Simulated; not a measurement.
# CrNi: a trial structure relaxed, part 2 of 2

Where does CrNi go from the start given, structure listed in a database for this formula (R-3m, No. 166)?

DFT PBE, scalar-relativistic, plane waves, PAW. Earlier steps stand in the parts before.

**3. Relaxing cell and atoms**

Contents of input.yaml:

```yaml
crystal:
  lattice:
    - [1.2444927944, 0.7185082499, 4.1478027932]
    - [-1.2444927944, 0.7185082499, 4.1478027932]
    - [0.0, -1.4370164998, 4.1478027932]
  atoms:
    - { symbol: Cr, position: [0.0, 0.0, 0.0] }
    - { symbol: Ni, position: [0.5, 0.5, 0.5] }
basis:
  ecutwfc: 420
kpoints:
  mp_grid: { grid: [24, 24, 24] }
hamiltonian:
  xc: pbe
scf:
  occupations: { method: gaussian, width: 0.1 }
output:
  forces: true
  stress: true
  eigenvalues: true
  write_density: true
  write_potential: true
  elf: true
  volumetric_format: npy
relax:
  adjacent_minimum: "off"
  f_tol: 0.01
  max_steps: 80
  cell: { stress_tol: 0.05 }
```

Started as:

```
> dft run input.yaml --threads 1 --pin off --max-ram 2560MiB --backend cpu --events-out ev --progress --plain --runs-dir out
```

Standard output:

```text
Warning: RAYON_NUM_THREADS=1 ignored (pool sized by the plan → 1); use --threads N
basis.fft_grid_basis auto: the FFT boxes are laid along the combinations [[1, -1, 0], [0, 1, 0], [0, -1, 1]] of the cell's own vectors, 2.489, 4.390 and 2.489 Å long. The dense box has 18×30×18 points. Along the cell's own vectors, as sized, it would have 30×30×30, 2.78 times as many. Of the 12 symmetry operations that the crystal satisfies within crystal.symmetry.tolerance (time reversal apart; of a slab, those that keep its plane) the dense box along the cell's own vectors carries 12, and the one as laid loses 8 of those. basis.fft_grid_basis: typed keeps the cell's own vectors: state it where this run's energies or levels are differenced outside the engine with another run's, or held beside a run that keeps those vectors. Those combinations have planes normal to reciprocal vector 3, as the cell's own vectors have. Each planar average written beside output.write_density, output.write_potential has a row for each plane of the box: 18. The volumetric files lie along those combinations, not along the cell's own vectors: a cube or XSF file states them, and fields.json those of NumPy files.
Engine: dft, x86_64-unknown-linux-gnu
Pseudopotentials: kind: paw
Pseudopotential: Cr, paw, valence charge 14, recommended cutoff 420 eV (normal), Cr.paw
Pseudopotential: Ni, paw, valence charge 18, recommended cutoff 420 eV (normal), Ni.paw
Functional definition: PBE
  parameter kappa = 0.804
  parameter beta = 0.06672455060314922
  exchange = pbe_x(kappa = kappa, mu = beta*pi^2/3)
  correlation = pbe_c(beta = beta)
Crystal: 2 atoms, lattice volume = 22.253 Å³
Basis set: ecut = 420 eV, 421 PW (Γ), FFT grids on a1−a2, a2, −a2+a3, exchange–correlation on 36×60×36 points (8 copies of the dense FFT grid, shifted against one another)
Bands: 20, of which v1, the nominal top of the filled ones, is band 16 counted from 1 (15 counted from 0)
Symmetry: 12 space group operations
Space group: R-3m (ITA 166), of the structure as read, at distance tolerance 2.8e-5 Å
k-points: 1313 of 13824
Non-local potential: Cr, projectors of the file, l = 0: 3, l = 1: 2, l = 2: 3, l = 3: 1
Non-local potential: Ni, projectors of the file, l = 0: 3, l = 1: 2, l = 2: 3, l = 3: 1
PAW form: soft (Blöchl's): semilocal exchange-correlation on the pseudo side does not see the compensation charge
PAW one-centre angular grid: Cr, 590 points (default); XC on 64 Gauss nodes
PAW one-centre angular grid: Ni, 590 points (default); XC on 64 Gauss nodes
Initial density: superposition of atomic densities (neutral atoms: chi_scale 0, normalization atom), corrected by the library's trained network
Initial wavefunctions: pseudopotential atomic-orbital guess
Functional: x = pbe(κ = 0.804, μ = 0.2195149727645171), c = pbe(β = 0.06672455060314922)
SCF iter   1: F=—  HF=-9217.181747 eV  |F-HF|=—  |Δ(HF+E_count)|=         —  Δρ=1.61e-2  dr2=5.83e-2  ethr=1.77e-3  ⟨swp⟩=3.6  Hψ=94082  notcnv=0
preconditioner: auto → none  [metal: Δε(μ)=0.003 eV  Ē_g=4.522 eV  σ=0.100 eV  W_gap=0.01  n_scr=2 (ndim 8)  ℏωp=31.5 eV  f_vac=0.000  D(μ)=2.91/eV (n_scr^D=36)  sad-step TF]
SCF iter   2: F=—  HF=-9217.180098 eV  |F-HF|=—  |Δ(HF+E_count)|=   1.65e-3  Δρ=1.29e-2  dr2=4.50e-2  ethr=1.82e-4  ⟨swp⟩=1.0  Hψ=36764  notcnv=0
SCF iter   3: F=—  HF=-9217.178107 eV  |F-HF|=—  |Δ(HF+E_count)|=   1.99e-3  Δρ=2.77e-3  dr2=2.03e-3  ethr=1.41e-4  ⟨swp⟩=1.0  Hψ=26219  notcnv=0
SCF iter   4: F=—  HF=-9217.178008 eV  |F-HF|=—  |Δ(HF+E_count)|=   9.87e-5  Δρ=5.14e-4  dr2=4.02e-5  ethr=6.34e-6  ⟨swp⟩=1.0  Hψ=26227  notcnv=0
SCF iter   5: F=—  HF=-9217.178025 eV  |F-HF|=—  |Δ(HF+E_count)|=   1.67e-5  Δρ=8.94e-5  dr2=8.58e-7  ethr=1.26e-7  ⟨swp⟩=1.9  Hψ=33147  notcnv=0
SCF iter   6: F=-9217.178025 eV  HF=-9217.178025 eV  |F-HF|=5.54e-8  |Δ(HF+E_count)|=   2.12e-8  Δρ=2.38e-5  dr2=7.00e-8  ethr=3.13e-10  ⟨swp⟩=9.1  Hψ=203495  notcnv=0
SCF 1 converged in 6 iterations: F = -9217.178025 eV  dr2 = 7.00e-8
  Residual-converged pass: ⟨swp⟩=1.0  Hψ=31524  notcnv=0  max |occ|·‖R‖ = 7.1e-9 eV (tolerance 1.0e-8 eV)  dr2=7.00e-8  dr2_onsite=1.83e-8  max |Δocc| = 3.0e-10
relax step   1: F+E_penalty+E_count = -9217.17802462 eV  Δ(F+E_penalty+E_count) = +0.000e0 eV  max|allowed force component| = 8.462e-29 eV/Å  Δτ_max = 0.0000 Å  P = +1.749 GPa  Ω = 22.253 Å³  (6 SCF iters, dr2 threshold 1.00e-7 eV, accepted)
Crystal: 2 atoms, lattice volume = 22.365 Å³
Basis set: ecut = 420 eV, 427 PW (Γ), FFT grids on a1−a2, a2, −a2+a3, exchange–correlation on 36×60×36 points (8 copies of the dense FFT grid, shifted against one another)
Initial density: handed on by an earlier stage of this run
Initial wavefunctions: those handed on with the density
iter 1 solved again at ethr=5.93e-6 eV; its pass at ethr=3.10e-3 eV (dr2=1.90e-3 eV) is discarded
SCF iter   1: F=—  HF=-9217.179684 eV  |F-HF|=—  |Δ(HF+E_count)|=         —  Δρ=2.41e-3  dr2=1.90e-3  ethr=5.93e-6  ⟨swp⟩=2.4  Hψ=124244  notcnv=0
preconditioner: auto → none  [metal: Δε(μ)=0.001 eV  Ē_g=4.512 eV  σ=0.100 eV  W_gap=0.00  n_scr=2 (ndim 8)  ℏωp=31.4 eV  f_vac=0.000  D(μ)=2.93/eV (n_scr^D=36)]
SCF iter   2: F=—  HF=-9217.179579 eV  |F-HF|=—  |Δ(HF+E_count)|=   1.05e-4  Δρ=1.21e-3  dr2=4.05e-4  ethr=5.93e-6  ⟨swp⟩=1.0  Hψ=26260  notcnv=0
SCF iter   3: F=—  HF=-9217.179562 eV  |F-HF|=—  |Δ(HF+E_count)|=   1.68e-5  Δρ=1.83e-4  dr2=1.33e-5  ethr=1.27e-6  ⟨swp⟩=1.0  Hψ=26264  notcnv=0
SCF iter   4: F=—  HF=-9217.179571 eV  |F-HF|=—  |Δ(HF+E_count)|=   8.73e-6  Δρ=7.17e-5  dr2=7.72e-7  ethr=4.17e-8  ⟨swp⟩=2.0  Hψ=40679  notcnv=0
iter 5 did not close the SCF: its close was put off for the readings that it lacked (scf_convergence_deferred on its scf_iter line)
SCF iter   5: F=-9217.179571 eV  HF=-9217.179571 eV  |F-HF|=9.53e-9  |Δ(HF+E_count)|=   2.02e-8  Δρ=1.30e-5  dr2=8.92e-9  ethr=2.41e-9  ⟨swp⟩=1.6  Hψ=31773  notcnv=0
SCF iter   6: F=-9217.179571 eV  HF=-9217.179571 eV  |F-HF|=3.89e-10  |Δ(HF+E_count)|=   1.23e-8  Δρ=1.62e-6  dr2=4.00e-10  ethr=2.79e-11  ⟨swp⟩=5.4  Hψ=153525  notcnv=0
SCF 2 converged in 6 iterations: F = -9217.179571 eV  dr2 = 4.00e-10
relax step   2: F+E_penalty+E_count = -9217.17957101 eV  Δ(F+E_penalty+E_count) = -1.546e-3 eV  max|allowed force component| = 2.104e-29 eV/Å  Δτ_max = 0.0000 Å  P = +0.579 GPa  Ω = 22.365 Å³  energy of the carried Pulay correction = -4.817e-5 eV  (6 SCF iters, dr2 threshold 2.00e-7 eV, accepted)
Crystal: 2 atoms, lattice volume = 22.425 Å³
iter 1 solved again at ethr=2.64e-6 eV; its pass at ethr=3.10e-3 eV (dr2=8.46e-4 eV) is discarded
SCF iter   1: F=—  HF=-9217.179862 eV  |F-HF|=—  |Δ(HF+E_count)|=         —  Δρ=1.62e-3  dr2=8.50e-4  ethr=2.64e-6  ⟨swp⟩=2.5  Hψ=124252  notcnv=0
preconditioner: auto → none  [metal: Δε(μ)=0.001 eV  Ē_g=4.501 eV  σ=0.100 eV  W_gap=0.00  n_scr=2 (ndim 8)  ℏωp=31.4 eV  f_vac=0.000  D(μ)=2.93/eV (n_scr^D=36)]
SCF iter   2: F=—  HF=-9217.179821 eV  |F-HF|=—  |Δ(HF+E_count)|=   4.08e-5  Δρ=7.97e-4  dr2=1.78e-4  ethr=2.64e-6  ⟨swp⟩=1.0  Hψ=26260  notcnv=0
SCF iter   3: F=—  HF=-9217.179824 eV  |F-HF|=—  |Δ(HF+E_count)|=   2.55e-6  Δρ=1.18e-4  dr2=5.07e-6  ethr=5.55e-7  ⟨swp⟩=1.0  Hψ=26295  notcnv=0
SCF iter   4: F=—  HF=-9217.179823 eV  |F-HF|=—  |Δ(HF+E_count)|=   7.47e-7  Δρ=4.79e-5  dr2=3.55e-7  ethr=1.58e-8  ⟨swp⟩=2.0  Hψ=42927  notcnv=0
iter 5 did not close the SCF: its close was put off for the readings that it lacked (scf_convergence_deferred on its scf_iter line)
SCF iter   5: F=-9217.179823 eV  HF=-9217.179823 eV  |F-HF|=4.36e-9  |Δ(HF+E_count)|=   8.46e-9  Δρ=9.07e-6  dr2=4.40e-9  ethr=1.11e-9  ⟨swp⟩=1.3  Hψ=29202  notcnv=0
SCF iter   6: F=-9217.179823 eV  HF=-9217.179823 eV  |F-HF|=2.46e-10  |Δ(HF+E_count)|=   5.86e-9  Δρ=1.31e-6  dr2=2.42e-10  ethr=1.38e-11  ⟨swp⟩=5.2  Hψ=150335  notcnv=0
SCF 3 converged in 6 iterations: F = -9217.179823 eV  dr2 = 2.42e-10
relax step   3: F+E_penalty+E_count = -9217.17982317 eV  Δ(F+E_penalty+E_count) = -2.522e-4 eV  max|allowed force component| = 4.207e-29 eV/Å  Δτ_max = 0.0000 Å  P = -0.037 GPa  Ω = 22.425 Å³  energy of the carried Pulay correction = -7.434e-5 eV  (6 SCF iters, dr2 threshold 2.00e-7 eV, accepted)
Crystal: 2 atoms, lattice volume = 22.424 Å³
iter 1 solved again at ethr=1.62e-8 eV; its pass at ethr=3.10e-3 eV (dr2=5.19e-6 eV) is discarded
SCF iter   1: F=—  HF=-9217.179818 eV  |F-HF|=—  |Δ(HF+E_count)|=         —  Δρ=1.39e-4  dr2=5.16e-6  ethr=1.62e-8  ⟨swp⟩=3.0  Hψ=124692  notcnv=0
preconditioner: auto → none  [metal: Δε(μ)=0.001 eV  Ē_g=4.505 eV  σ=0.100 eV  W_gap=0.00  n_scr=2 (ndim 8)  ℏωp=31.4 eV  f_vac=0.000  D(μ)=2.93/eV (n_scr^D=36)]
SCF iter   2: F=—  HF=-9217.179826 eV  |F-HF|=—  |Δ(HF+E_count)|=   7.81e-6  Δρ=5.44e-5  dr2=8.57e-7  ethr=1.61e-8  ⟨swp⟩=1.0  Hψ=26260  notcnv=0
SCF iter   3: F=—  HF=-9217.179826 eV  |F-HF|=—  |Δ(HF+E_count)|=   3.65e-8  Δρ=8.74e-6  dr2=1.98e-8  ethr=2.68e-9  ⟨swp⟩=1.0  Hψ=26260  notcnv=0
iter 4 did not close the SCF: its close was put off for the readings that it lacked (scf_convergence_deferred on its scf_iter line)
SCF iter   4: F=-9217.179826 eV  HF=-9217.179826 eV  |F-HF|=1.07e-10  |Δ(HF+E_count)|=   1.04e-9  Δρ=1.56e-6  dr2=2.72e-10  ethr=6.19e-11  ⟨swp⟩=1.8  Hψ=27337  notcnv=0
iter 5 did not close the SCF: its close was put off for the readings that it lacked (scf_convergence_deferred on its scf_iter line)
SCF iter   5: F=-9217.179826 eV  HF=-9217.179826 eV  |F-HF|=7.28e-12  |Δ(HF+E_count)|=  1.64e-11  Δρ=5.12e-7  dr2=1.86e-11  ethr=1.00e-12  ⟨swp⟩=2.0  Hψ=46344  notcnv=0
SCF iter   6: F=-9217.179826 eV  HF=-9217.179826 eV  |F-HF|=0.00e0  |Δ(HF+E_count)|=  7.28e-12  Δρ=8.27e-8  dr2=4.82e-13  ethr=1.00e-12  ⟨swp⟩=4.1  Hψ=121638  notcnv=0
SCF 4 converged in 6 iterations: F = -9217.179826 eV  dr2 = 4.82e-13
relax step   4: F+E_penalty+E_count = -9217.17982561 eV  Δ(F+E_penalty+E_count) = -2.441e-6 eV  max|allowed force component| = 7.560e-31 eV/Å  Δτ_max = 0.0000 Å  P = -0.024 GPa  Ω = 22.424 Å³  energy of the carried Pulay correction = -7.390e-5 eV  (6 SCF iters, accepted)
Initial wavefunctions: pseudopotential atomic-orbital guess (no wavefunctions were taken with the density)
iter 1 solved again at ethr=2.06e-9 eV; its pass at ethr=3.10e-3 eV (dr2=6.61e-7 eV) is discarded
SCF iter   1: F=—  HF=-9217.179872 eV  |F-HF|=—  |Δ(HF+E_count)|=         —  Δρ=2.07e-4  dr2=2.02e-7  ethr=2.06e-9  ⟨swp⟩=3.7  Hψ=180142  notcnv=0
preconditioner: auto → none  [metal: Δε(μ)=0.000 eV  Ē_g=4.505 eV  σ=0.100 eV  W_gap=0.00  n_scr=2 (ndim 8)  ℏωp=31.4 eV  f_vac=0.000  D(μ)=2.92/eV (n_scr^D=36)]
SCF iter   2: F=—  HF=-9217.179891 eV  |F-HF|=—  |Δ(HF+E_count)|=   1.97e-5  Δρ=1.04e-4  dr2=5.15e-8  ethr=6.31e-10  ⟨swp⟩=1.0  Hψ=26260  notcnv=0
SCF iter   3: F=—  HF=-9217.179896 eV  |F-HF|=—  |Δ(HF+E_count)|=   4.48e-6  Δρ=5.06e-6  dr2=2.67e-9  ethr=1.61e-10  ⟨swp⟩=1.0  Hψ=26260  notcnv=0
iter 4 did not close the SCF: its close was put off for the readings that it lacked (scf_convergence_deferred on its scf_iter line)
SCF iter   4: F=-9217.179896 eV  HF=-9217.179896 eV  |F-HF|=4.73e-11  |Δ(HF+E_count)|=   1.04e-9  Δρ=5.03e-7  dr2=1.80e-11  ethr=8.35e-12  ⟨swp⟩=2.0  Hψ=35827  notcnv=0
iter 5 did not close the SCF: its close was put off for the readings that it lacked (scf_convergence_deferred on its scf_iter line)
SCF iter   5: F=-9217.179896 eV  HF=-9217.179896 eV  |F-HF|=3.64e-12  |Δ(HF+E_count)|=  5.46e-11  Δρ=2.55e-7  dr2=7.38e-12  ethr=1.00e-12  ⟨swp⟩=1.0  Hψ=26300  notcnv=0
iter 6 did not close the SCF: its close was put off for the readings that it lacked (scf_convergence_deferred on its scf_iter line)
SCF iter   6: F=-9217.179896 eV  HF=-9217.179896 eV  |F-HF|=3.64e-12  |Δ(HF+E_count)|=  5.46e-12  Δρ=2.01e-8  dr2=5.88e-14  ethr=1.00e-12  ⟨swp⟩=1.0  Hψ=26260  notcnv=0
iter 7 did not close the SCF: its close was put off for the readings that it lacked (scf_convergence_deferred on its scf_iter line)
SCF iter   7: F=-9217.179896 eV  HF=-9217.179896 eV  |F-HF|=1.82e-12  |Δ(HF+E_count)|=  1.82e-12  Δρ=4.30e-9  dr2=1.09e-15  ethr=1.00e-12  ⟨swp⟩=1.0  Hψ=26260  notcnv=0
SCF iter   8: F=-9217.179896 eV  HF=-9217.179896 eV  |F-HF|=1.82e-12  |Δ(HF+E_count)|=  1.82e-12  Δρ=1.84e-9  dr2=2.04e-16  ethr=1.00e-12  ⟨swp⟩=2.8  Hψ=82534  notcnv=0
SCF 5 converged in 8 iterations: F = -9217.179896 eV  dr2 = 2.04e-16
relax step   5: F+E_penalty+E_count = -9217.17989573 eV  Δ(F+E_penalty+E_count) = -7.013e-5 eV  max|allowed force component| = 1.346e-28 eV/Å  Δτ_max = 0.0000 Å  P = -0.025 GPa  Ω = 22.424 Å³  stress off target by 3.64e-2 GPa  SCF on the basis re-selected at this cell (its energy is not comparable with the rows above)  (8 SCF iters)
basis re-selected at this cell: Δ(F+E_penalty+E_count) = -7.013e-5 eV, ΔP = -0.001 GPa vs the last step (what re-selecting the basis moved, of the pressure what is left beyond the Pulay correction that the steps carried, after the strain that the cell walked since its last selection, with what the two solves' SCF thresholds leave and, on support functions, any second-order correction that the steps lacked; it is no measure of the basis error at this ecutwfc). This SCF's stress stands 3.64e-2 GPa from its target on what of the cell is left free (relax.cell.stress_tol is 5.00e-2 GPa) and its largest allowed force component is 1.35e-28 eV/Å (relax.f_tol is 1.00e-2 eV/Å): within both
SCF converged after 8 iterations
Free energy (F): -9217.179896 eV
Harris-Foulkes:  -9217.179896 eV  (|F-HF|=1.82e-12)
Internal energy: -9217.165273 eV  (E = F + TS)
E sigma→0 (E₀):  -9217.172584 eV
Entropy (-TS):   -0.014623 eV (-7.311 meV/atom)
Fermi energy:    18.850050 eV
--- Per-component energies (eV) ---
  E_band       = -426.158092
  E_kinetic    = 626.054592
  E_local      = -4733.685935  (includes V_loc(G=0)·N_el)
  E_nonlocal   = 712.105595
  E_hartree    = 2009.791353
  E_xc         = -225.278684
  E_vxc        = -288.614369  (∫ρ·V_xc dr)
  E_paw        = -2822.926692  (= ΣΔE_a)
  E_vpaw       = -761.601575  (= ΣTr[D̂ρ^β])
  E_aug_tail   = 0.000895  (compensation charges beyond the density's cutoff)
  E_ewald      = -4783.226398
  E_smearing   = -0.014623  (= −TS)
  E_closure    = -0.000000  (closes the sum)
  Σ components = -9217.179896   (vs F -9217.179896, Δ=0.00e0)
--- Forces (eV/Å), atoms counted from 1 ---
  atom   1  Cr    -0.00000000     0.00000000    -0.00000000
  atom   2  Ni     0.00000000    -0.00000000     0.00000000
  max |Σ_I F_I| component: 1.02e-30 eV/Å
--- Stress (GPa, compression-positive) ---
       -0.036430       0.000000      -0.000000
        0.000000      -0.036430      -0.000000
       -0.000000      -0.000000      -0.001716
  P = ⅓ Tr σ = -0.0249 GPa (-0.249 kbar)
--- Band table (eV; the first three rows and the last of 1313) ---
  k-point 0: bands = ["-84.5793", "-52.8426", "-45.1319", "-44.7908", "-44.7908", "-24.3031", "-23.6461", "-23.6461", "10.2482", "14.2582", "16.8097", "16.8097", "17.0245", "17.3692", "17.3692", "18.5559", "18.8555", "18.8555", "20.5117", "20.5117"]
  k-point 1: bands = ["-84.5789", "-52.8400", "-45.1315", "-44.7937", "-44.7915", "-24.3010", "-23.6608", "-23.6495", "10.3131", "14.3041", "16.7862", "16.8348", "17.0464", "17.2926", "17.3755", "18.4436", "18.8616", "18.8878", "20.4977", "20.6786"]
  k-point 2: bands = ["-84.5778", "-52.8321", "-45.1304", "-44.8021", "-44.7936", "-24.2947", "-23.7036", "-23.6591", "10.5059", "14.4375", "16.7151", "16.9084", "17.0892", "17.1100", "17.3917", "18.2275", "18.8144", "18.9863", "20.4564", "21.1081"]
  k-point 1312: bands = ["-84.5793", "-52.8435", "-45.1296", "-44.7908", "-44.7908", "-24.3107", "-23.6464", "-23.6464", "11.9975", "12.9395", "16.1242", "16.9063", "16.9063", "17.1451", "17.7249", "17.7249", "18.5301", "18.5301", "20.2529", "20.2529"]
--- Relaxed structure (4 steps of the walk, 4 accepted, 1 SCFs on fresh bases) ---
  F+E_penalty+E_count = -9217.17989573 eV   max|allowed force component| = 1.346e-28 eV/Å   (the final SCF, on the basis selected at the relaxed cell)
  cell:  # Å, volume = 22.4239 Å³
    - [1.2444749786339457, 0.7184979639140617, 4.1797287801027805]
    - [-1.2444749786339457, 0.7184979639140617, 4.1797287801027805]
    - [2.6037552710468923e-33, -1.4369959278281244, 4.1797287801027805]
  atoms:
    - { symbol: Cr, position: [1.6744510331353431e-34, -2.1269500028185303e-34, -1.695341014962302e-35] }
    - { symbol: Ni, position: [0.5, 0.5, 0.5] }
```

It took 2.4 min on 1 thread of AMD EPYC 7B13 (Zen 3), shared host; peak memory 0.88 GiB.

Step by step:

| step | E - E(step 1) (eV/cell) | largest force component (eV/Å) | pressure (GPa) | volume (Å³) |
| --- | --- | --- | --- | --- |
| 1 | 0.0000 | 0.0000 | 1.75 | 22.25 |
| 2 | -0.0015 | 0.0000 | 0.58 | 22.36 |
| 3 | -0.0018 | 0.0000 | -0.04 | 22.43 |
| 4 | -0.0018 | 0.0000 | -0.02 | 22.42 |
| 5 | -0.0019 | 0.0000 | -0.02 | 22.42 |

Step 1 is the start. Step 5 repeats the geometry before it on a plane-wave basis chosen anew for that cell, so its energy need not be comparable with the rows above.

Lengths and angles in the start's conventional setting:

|  | before | after | change |
| --- | --- | --- | --- |
| a (Å) | 2.489 | 2.489 | 0.0 % |
| b (Å) | 2.489 | 2.489 | 0.0 % |
| c (Å) | 12.443 | 12.539 | +0.8 % |
| volume (Å³/atom) | 11.13 | 11.21 | +0.8 % |
| shortest distance (Å) | 2.489 | 2.489 | 0.0 % |
| space group (0.01 Å) | R-3m | R-3m | same |

The run keeps the 12 symmetry operations of the start, so it could not have lowered the symmetry.

Axes a, b and c in the maps are those of this run's conventional cell (a, b, c = 2.489, 2.489, 12.539 Å).

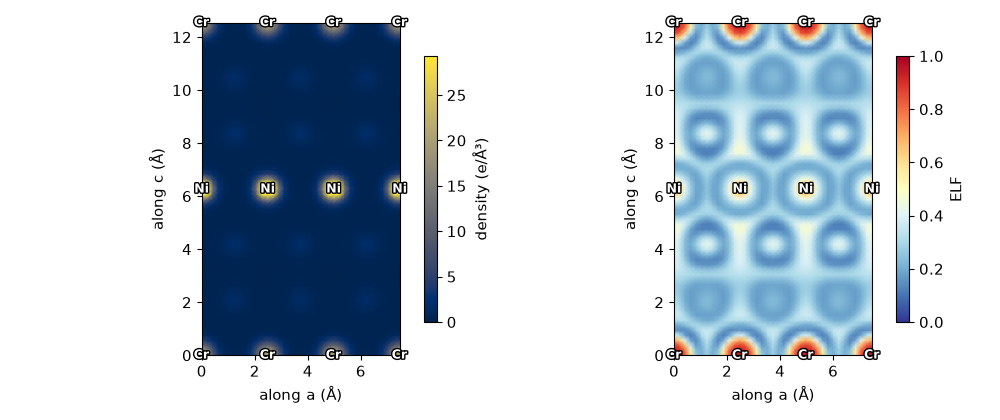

Density (left) and ELF (right) in a lattice plane of the grid's cell (edges 2.49 and 12.54 Å, at 0.000 of the third edge), which holds Cr and Ni. Only atoms in the plane are labelled; the density scale stops at 29.30 e/Å³. Both are smooth fields of the valence electrons: close to the nuclei they are not physical.

The highest ELF values outside the cores: 0.47 between the atoms, 1.5 Å from Ni.

**4. Changed: ecutwfc 800 eV, xc pbesol**

Contents of input.yaml:

```yaml
crystal:
  lattice:
    - [1.2444749786, 0.7184979639, 4.1797287801]
    - [-1.2444749786, 0.7184979639, 4.1797287801]
    - [0.0, -1.4369959278, 4.1797287801]
  atoms:
    - { symbol: Cr, position: [0.0, 0.0, 0.0] }
    - { symbol: Ni, position: [0.5, 0.5, 0.5] }
basis:
  ecutwfc: "800 eV"
kpoints:
  mp_grid: { grid: [24, 24, 24] }
hamiltonian:
  xc: pbesol
scf:
  occupations: { method: gaussian, width: 0.1 }
output:
  forces: true
  eigenvalues: true
  stress: true
```

Started as:

```
> dft run input.yaml --threads 1 --pin off --max-ram 2560MiB --backend cpu --events-out ev --progress --plain --runs-dir out
```

Standard output (excerpt; [...] marks lines left out):

```text
Warning: RAYON_NUM_THREADS=1 ignored (pool sized by the plan → 1); use --threads N
[...]
Pseudopotentials: kind: paw
Pseudopotential: Cr, paw, valence charge 14, recommended cutoff 420 eV (normal), Cr.paw
Pseudopotential: Ni, paw, valence charge 18, recommended cutoff 420 eV (normal), Ni.paw
Functional definition: PBEsol
[...]
Crystal: 2 atoms, lattice volume = 22.424 Å³
[...]
--- Stress (GPa, compression-positive) ---
       -9.640796       0.000000       0.000000
       -0.000000      -9.640796       0.000000
        0.000000       0.000000      -9.492161
  P = ⅓ Tr σ = -9.5913 GPa (-95.913 kbar)
--- Band table (eV; the first three rows and the last of 1313) ---
  k-point 0: bands = ["-84.4460", "-52.7608", "-45.1442", "-44.7995", "-44.7995", "-24.3341", "-23.6712", "-23.6712", "10.0524", "14.0710", "16.6310", "16.6310", "16.8515", "17.2004", "17.2004", "18.3685", "18.6901", "18.6901", "20.3374", "20.3374"]
[...]
```

Run time: 46 s. Hardware: 1 thread of AMD EPYC 7B13 (Zen 3), shared host; peak memory 1.4 GiB.

| run | ending | energy change | pressure (GPa) | gap (eV) | force (eV/Å) | cycles | time |
| --- | --- | --- | --- | --- | --- | --- | --- |
| step 3 | converged | - | 0.0 | 0.00 | 0.00 | - | 2.4 min |
| variant | converged | not comparable | -9.6 | 0.00 | 0.00 | 7 | 46 s |

A change of functional puts the total energy on another scale; the pressure goes from 0.0 to -9.6 GPa. The cutoff changed too.

**5. Results**

What follows sums up all 2 parts. Changes of volume or cell count from the first structure of part 1.

Formation energies count from the elements, computed with the same settings in runs not shown here.

```
                          quantity                                                                        value
               cell (conventional)  a = 2.489 Å, b = 2.489 Å, c = 12.539 Å, α = 90.00°, β = 90.00°, γ = 120.00°
                       space group                                                               R-3m (No. 166)
                            volume                                                                11.21 Å³/atom
                   gap on the mesh                                                                 none (metal)
formation energy from the elements                                                               +0.149 eV/atom
```

The space group stayed R-3m, and from the first guess the volume went from 11.13 to 11.21 Å³/atom. The formation energy of +0.15 eV/atom is positive, so the elements lie lower than this structure; another structure of the compound can lie lower. A spin-polarised run here lost its starting moments, which speaks against magnetism, though one start doesn't rule it out.
